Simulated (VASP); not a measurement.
# Electron bands of YGe₂

YGe₂ in the tetragonal space group I4₁/amd; a = 3.995 Å and c = 16.652 Å. The bands below were taken from an LDA calculation with spin–orbit coupling by VASP (7 × 7 × 7 k-points). Zero is the Fermi level.

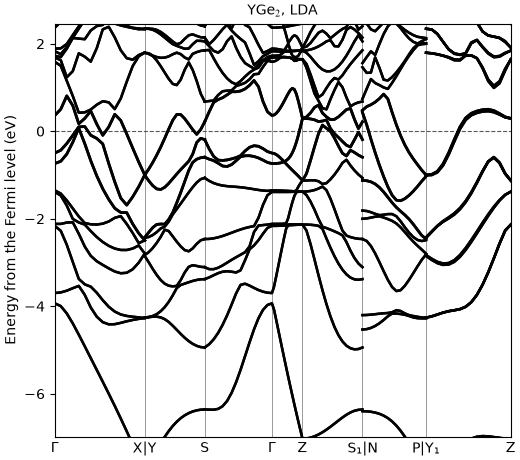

Three bands cross the Fermi level on these lines, each for both spins, so there is no gap. The lowest of them runs from −2.49 eV at X to 0.14 eV between Z and S₁ (about 33 % of the way from Z). Another, higher up, runs from −1.69 eV between X and Γ (about 20 % of the way from X) to 0.46 eV between Z and Y₁ (about 27 % of the way from Z). The run says nothing on whether this crystal structure is the stable one.

Cost of the run (VASP, SCF and bands, LDA, spin-orbit, YGe2, 6 atoms, k-mesh 7×7×7, cutoff 410 eV): 9.2 min of wall time on 4 MPI ranks of Intel Xeon 6975P-C (Granite Rapids), shared host.
